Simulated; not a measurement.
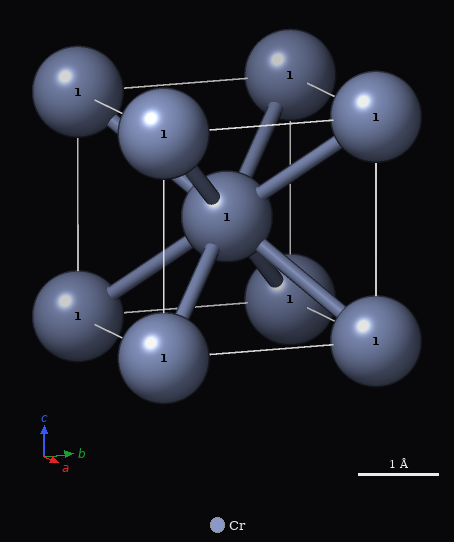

Fig. 1: The structure as given in the input (ball-and-stick view of the cell 2 times as large as that of the calculation, set on its symmetry axes, seen slightly off an axis; atoms are numbered from 1 in the order of the input).

Single-point calculation, with input and output: Cr

System: Cr (1 atom in the cell).
Method: DFT PBEsol, scalar-relativistic, plane waves, PAW, spin-polarised.

The structure derives from an entry of the Crystallography Open Database. Figures and captions count atoms from 1; the log counts them from 0 in places.

### The program's output
```
Engine: dft, x86_64-unknown-linux-gnu
Pseudopotentials: kind: paw
Pseudopotential: Cr, paw, valence charge 14, recommended cutoff 420 eV (normal), Cr.paw
Functional definition: PBEsol
  exchange = pbesol_x
  correlation = pbesol_c
Crystal: 1 atoms, lattice volume = 11.993 Å³
Basis set: ecut = 420 eV, 225 PW (Γ), exchange–correlation on 36×36×36 points (8 copies of the dense FFT grid, shifted against one another)
Bands: 13, of which v1, the nominal top of the filled ones, is band 7 counted from 1 (6 counted from 0)
Symmetry: 48 space group operations
Space group: Im-3m (ITA 229), of the structure as read, at distance tolerance 2.3e-5 Å
Magnetic group: BNS 229.140 (UNI 1642), of the structure as read, at distance tolerance 2.3e-5 Å
k-points: 29 of 512
Non-local potential: Cr, projectors of the file, l = 0: 3, l = 1: 2, l = 2: 3, l = 3: 1
PAW form: soft (Blöchl's): semilocal exchange-correlation on the pseudo side does not see the compensation charge
PAW frozen core: Cr, regenerated for the run's functional, and the local potential with it (the file was generated under x = pbe(κ = 0.804, μ = 0.2195149727645171), c = pbe(β = 0.06672455060314922))
PAW one-centre angular grid: Cr, 590 points (default); XC on 64 Gauss nodes
Initial density: superposition of atomic densities (chi_scale 0.1, normalization cell)
Starting moments: Σ|m| = 3 μB on 1 of 1 site
Initial wavefunctions: pseudopotential atomic-orbital guess
Functional: x = pbesol(κ = 0.804, μ = 0.12345679012345678), c = pbesol(β = 0.046)
SCF iter   1: F=—  HF=-3349.710218 eV  |F-HF|=—  |Δ(HF+E_count)|=         —  Δρ=2.87e-1 (↑2.87e-1 ↓1.00e-1)  dr2=6.16e0  dr2_m=3.38e0  M=0.749 μB ∫|m|=0.750 μB  β_m=0.30  ethr=3.10e-3  ⟨swp⟩=4.0  Hψ=3530  notcnv=0
preconditioner: auto → none  [metal: Δε(μ)=0.045 eV  Ē_g=11.762 eV  σ=0.100 eV  W_gap=0.25  n_scr=0 (ndim 8)  ℏωp=26.3 eV  f_vac=0.000  D(μ)=1.75/eV (n_scr^D=18)]
SCF iter   2: F=—  HF=-3348.125940 eV  |F-HF|=—  |Δ(HF+E_count)|=    1.58e0  Δρ=1.27e-1 (↑1.27e-1 ↓1.21e-1)  dr2=8.12e-2  dr2_m=1.65e0  M=1.325 μB ∫|m|=1.325 μB  β_m=0.30  ethr=3.10e-3  ⟨swp⟩=2.0  Hψ=1897  notcnv=0  defer=78
Mixer restart at iter 2: flushing history
spin-set hold released at iteration 2 (the charge has settled, or the pull on large starting moments outlasts its swing): the magnetisation degrees of freedom join the quasi-Newton model from the next iteration; the mixer history was flushed
SCF iter   3: F=—  HF=-3348.385617 eV  |F-HF|=—  |Δ(HF+E_count)|=   2.60e-1  Δρ=1.20e-1 (↑1.20e-1 ↓1.12e-1)  dr2=5.51e-2  dr2_m=1.45e0  M=0.985 μB ∫|m|=0.985 μB  β_m=0.18  ethr=5.80e-4  ⟨swp⟩=2.0  Hψ=1098  notcnv=0  defer=74
SCF iter   4: F=—  HF=-3349.026815 eV  |F-HF|=—  |Δ(HF+E_count)|=   6.41e-1  Δρ=5.84e-2 (↑4.16e-2 ↓5.84e-2)  dr2=2.76e-2  dr2_m=2.68e-1  M=0.328 μB ∫|m|=0.338 μB  β_m=0.43  ethr=3.94e-4  ⟨swp⟩=2.5  Hψ=1329  notcnv=0  defer=74
SCF iter   5: F=—  HF=-3349.073662 eV  |F-HF|=—  |Δ(HF+E_count)|=   4.68e-2  Δρ=4.45e-2 (↑4.45e-2 ↓2.91e-2)  dr2=5.63e-2  dr2_m=1.38e-1  M=-0.152 μB ∫|m|=0.152 μB  β_m=0.59  ethr=1.97e-4  ⟨swp⟩=2.1  Hψ=1422  notcnv=0  defer=72
SCF iter   6: F=—  HF=-3349.141233 eV  |F-HF|=—  |Δ(HF+E_count)|=   6.76e-2  Δρ=7.61e-3 (↑7.61e-3 ↓3.92e-3)  dr2=3.34e-3  dr2_m=2.58e-3  M=0.001 μB ∫|m|=0.025 μB  β_m=0.79  ethr=1.97e-4  ⟨swp⟩=2.2  Hψ=1252  notcnv=0  defer=65
SCF iter   7: F=—  HF=-3349.143177 eV  |F-HF|=—  |Δ(HF+E_count)|=   1.94e-3  Δρ=6.10e-3 (↑6.10e-3 ↓4.29e-3)  dr2=5.41e-4  dr2_m=2.80e-3  M=0.002 μB ∫|m|=0.013 μB  β_m=0.90  ethr=2.39e-5  ⟨swp⟩=2.6  Hψ=1275  notcnv=0  defer=63
SCF iter   8: F=—  HF=-3349.144088 eV  |F-HF|=—  |Δ(HF+E_count)|=   9.11e-4  Δρ=8.85e-4 (↑4.06e-4 ↓8.85e-4)  dr2=7.93e-5  dr2_m=2.69e-5  M=-0.000 μB ∫|m|=0.001 μB  β_m=0.88  ethr=3.86e-6  ⟨swp⟩=2.2  Hψ=1041  notcnv=0  defer=63
SCF iter   9: F=—  HF=-3349.144083 eV  |F-HF|=—  |Δ(HF+E_count)|=   5.37e-6  Δρ=4.62e-4 (↑4.62e-4 ↓1.37e-4)  dr2=1.83e-5  dr2_m=6.76e-6  M=0.000 μB ∫|m|=0.001 μB  β_m=0.94  ethr=5.67e-7  ⟨swp⟩=1.2  Hψ=767  notcnv=0  defer=63
SCF iter  10: F=—  HF=-3349.144080 eV  |F-HF|=—  |Δ(HF+E_count)|=   3.21e-6  Δρ=8.23e-5 (↑5.95e-5 ↓8.23e-5)  dr2=8.87e-8  dr2_m=5.32e-7  M=-0.000 μB ∫|m|=0.000 μB  β_m=0.97  ethr=1.31e-7  ⟨swp⟩=2.3  Hψ=904  notcnv=0  defer=63
iter 11 did not close the SCF: its close was put off for a magnetic moment that had not settled (scf_convergence_deferred on its scf_iter line)
SCF iter  11: F=-3349.144080 eV  HF=-3349.144080 eV  |F-HF|=1.24e-8  |Δ(HF+E_count)|=   1.82e-7  Δρ=2.84e-5 (↑2.84e-5 ↓1.48e-5)  dr2=2.64e-8  dr2_m=4.76e-8  M=0.000 μB ∫|m|=0.000 μB  β_m=0.98  ethr=6.33e-10  ⟨swp⟩=6.4  Hψ=2855  notcnv=0
iter 12 did not close the SCF: its close was put off for a magnetic moment that had not settled (scf_convergence_deferred on its scf_iter line)
SCF iter  12: F=-3349.144080 eV  HF=-3349.144080 eV  |F-HF|=5.77e-10  |Δ(HF+E_count)|=   5.90e-9  Δρ=6.12e-6 (↑6.12e-6 ↓3.15e-6)  dr2=1.28e-9  dr2_m=2.15e-9  M=0.000 μB ∫|m|=0.000 μB  β_m=0.99  ethr=1.89e-10  ⟨swp⟩=2.0  Hψ=2060  notcnv=0
iter 13 did not close the SCF: its close was put off for a magnetic moment that had not settled (scf_convergence_deferred on its scf_iter line)
SCF iter  13: F=-3349.144080 eV  HF=-3349.144080 eV  |F-HF|=2.50e-11  |Δ(HF+E_count)|=  2.81e-10  Δρ=6.64e-7 (↑6.64e-7 ↓2.39e-7)  dr2=3.25e-11  dr2_m=1.64e-11  M=0.000 μB ∫|m|=0.000 μB  β_m=0.91  ethr=9.15e-12  ⟨swp⟩=1.0  Hψ=1807  notcnv=0
SCF iter  14: F=-3349.144080 eV  HF=-3349.144080 eV  |F-HF|=4.55e-13  |Δ(HF+E_count)|=  4.55e-12  Δρ=4.54e-8 (↑4.54e-8 ↓1.75e-8)  dr2=1.55e-13  dr2_m=7.41e-14  M=0.000 μB ∫|m|=0.000 μB  ethr=1.00e-12  ⟨swp⟩=1.0  Hψ=1699  notcnv=0
WARN: the starting moments were not kept: the SCF closed with an absolute magnetisation of 6.6e-8 μB, where they sum to 3 μB in size (1 site). That is at most 0.1 of that sum. Measured as dr2_m measures the in/out step, that magnetisation stands 2.6e-15 eV from none, at or under the dr2_threshold of 1.0e-7 eV: it is no larger than a step whose dr2_m would equal this threshold. The system may hold no moment; this SCF shows only that its start led to no more than that. To try another start: raise the starting moments (crystal.atoms[].spin, magnetization.per_species, magnetization.initial_magnetization, or on a non-collinear deck that types none of these the spinor_matrix: blocks that start its atoms; where the total moment is fixed, keep their sum and leave initial_magnetization as it is; typed ones take the place of any that the run laid by itself, positive ones on a crystal's lanthanoids without a Hubbard term where scf.initial_density.shell_occupations: [] is typed) or, if the notice of its spin-set hold's release reads "site moments contracting" or "site moments show no strong build", lengthen the hold (scf.mixing.spin_hold: { on: { confirm: 4 } }). Each may lead to a state that holds a moment. A second SCF, from the converged charge density, with the starting moments and any scf.initial_density.shell_occupations laid on it anew, would have followed, and was not run: the deck does not ask for one (magnetization.retry_lost_moments is false, the default). To let it run, set magnetization.retry_lost_moments: true and run the deck again, where that key's refused combinations let it; where memory then withholds it, that run's warning says so.
SCF 1 converged in 14 iterations: F = -3349.144080 eV  dr2 = 1.55e-13
  greatest PAW one-centre occupation: 1.000 electrons in one spin orbital (limit 2), on the Cr atom at site 0 (counted from 0), in its partial waves of l = 0
```

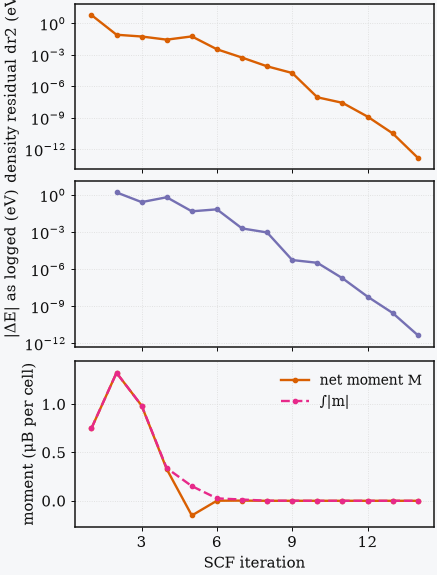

Fig. 2: Convergence of the self-consistent field: density residual dr2, size of the energy change and magnetic moment against the SCF iteration. The residual comes down, with one marked jump up, by a factor of about 2, at step 5. The net moment goes from 0.7 to 0.0 μB per cell, with excursions between −0.2 and 1.3 on the way, and ∫|m| falls to zero.

```
SCF converged after 14 iterations
Magnetization: 0.0000 μB (7.0000 up, 7.0000 down)
Absolute magnetization: 0.0000 μB (∫|ρ↑−ρ↓|, with the PAW one-centre terms)
Spin contamination: 0.0000 ħ² per cell (⟨S²⟩ above its minimum at these occupations)
Per-site moments (μB) at R_I (Å): [(2.5359363303894238e-8, 1.0302313980642515)]
Free energy (F): -3349.144080 eV
Harris-Foulkes:  -3349.144080 eV  (|F-HF|=4.55e-13)
Internal energy: -3349.143702 eV  (E = F + TS)
E sigma→0 (E₀):  -3349.143891 eV
Entropy (-TS):   -0.000378 eV (-0.378 meV/atom)
Fermi energy:    18.291161 eV
--- Per-component energies (eV) ---
  E_band       = -156.770963
  E_kinetic    = 342.114569
  E_local      = -1206.841948  (includes V_loc(G=0)·N_el)
  E_nonlocal   = 79.367055
  E_hartree    = 522.068338
  E_xc         = -138.853319
  E_vxc        = -177.898385  (∫ρ·V_xc dr)
  E_paw        = -1166.389746  (= ΣΔE_a)
  E_vpaw       = -237.649328  (= ΣTr[D̂ρ^β])
  E_aug_tail   = 0.000379  (compensation charges beyond the density's cutoff)
  E_ewald      = -1780.769030
  E_core_change = 0.160000  (= ΣΔE_core)
  E_smearing   = -0.000378  (= −TS)
  E_closure    = 0.000000  (closes the sum)
  Σ components = -3349.144080   (vs F -3349.144080, Δ=0.00e0)
--- Forces (eV/Å), atoms counted from 1 ---
  atom   1  Cr    -0.00000000     0.00000000     0.00000000
  max |Σ_I F_I| component: 9.04e-32 eV/Å
--- Stress (GPa, compression-positive) ---
      -17.245860      -0.000000      -0.000000
       -0.000000     -17.245860       0.000000
       -0.000000      -0.000000     -17.245860
  P = ⅓ Tr σ = -17.2459 GPa (-172.459 kbar)
--- Band table (eV; the first three rows and the last of 58) ---
  k-point 0 ↑: bands = ["-53.2036", "-24.1484", "-24.1484", "-24.1484", "10.6834", "17.5823", "17.5823", "17.5823", "19.5172", "19.5172", "40.4383", "40.4383", "40.4383"]
  k-point 1 ↑: bands = ["-53.1772", "-24.2737", "-24.1874", "-24.1491", "11.3305", "17.3427", "17.5182", "18.0196", "19.2950", "19.5381", "38.7244", "40.0099", "40.7758"]
  k-point 2 ↑: bands = ["-53.1132", "-24.5703", "-24.2808", "-24.1508", "12.9387", "16.7999", "17.2639", "19.1752", "19.2121", "19.6234", "34.7173", "38.0474", "41.4352"]
  k-point 28 ↓: bands = ["-52.8948", "-24.7197", "-24.7197", "-24.7197", "14.3128", "14.3128", "20.8018", "20.8018", "20.8018", "28.6567", "28.6567", "28.6567", "35.1628"]
--- Löwdin populations: 1 site ---
  site symbol       q [e]    m [muB]
     0     Cr     13.8954     0.0000
  spilling = 0.007469 (of n_electrons = 14.000000)
```

### File populations.tsv
```
# site	symbol	l	j	q_up	q_dn
# orbitals = lowdin
# n_electrons = 14.000000
# spilling = 0.007469
0	Cr	0_3S	-	0.991849	0.991849
0	Cr	0_4S	-	0.371305	0.371305
0	Cr	1_3P	-	2.995835	2.995835
0	Cr	2_3D	-	2.588726	2.588726
```

The run was set up as follows.

### Input
```yaml
crystal:
  lattice:
    - [-1.44195, 1.44195, 1.44195]
    - [1.44195, -1.44195, 1.44195]
    - [1.44195, 1.44195, -1.44195]
  atoms:
    - { symbol: Cr, position: [0.0, 0.0, 0.0], spin: 3.0 }
basis:
  ecutwfc: 420
kpoints:
  mp_grid: { grid: [8, 8, 8] }
hamiltonian:
  xc: pbesol
scf:
  occupations: { method: gaussian, width: 0.1 }
  lower_state_search: "off"
output:
  forces: true
  stress: true
  eigenvalues: true
  populations: true
magnetization:
  spin_polarized: true
```

Run as:
```bash
dft run input.yaml --threads 8 --pin off --max-ram 20480MiB --backend cpu --events-out ev --progress --plain --runs-dir out
```

### Summary

| quantity | value |
| --- | --- |
| outcome | converged |
| space group (tolerance 0.01 Å) | Im-3m (229) |
| electrons treated | 14 |
| free energy | −3349.1441 eV |
| Fermi energy | 18.291 eV |
| gap on the k-point mesh | none (metallic) |
| net moment of the cell | 0.00 μB |
| integrated absolute moment | 0.00 μB |
| pressure | −17.25 GPa |
| largest force (length of the vector) | under 0.001 eV/Å |
| hardware | 8 threads of Intel Xeon (Granite Rapids), 64 GiB of memory available, shared host |
| peak memory | 0.32 GiB |

The program warns: some starting moments were not kept. The cell is under a tension of 17.2 GPa at this level, so it is not at its equilibrium volume.
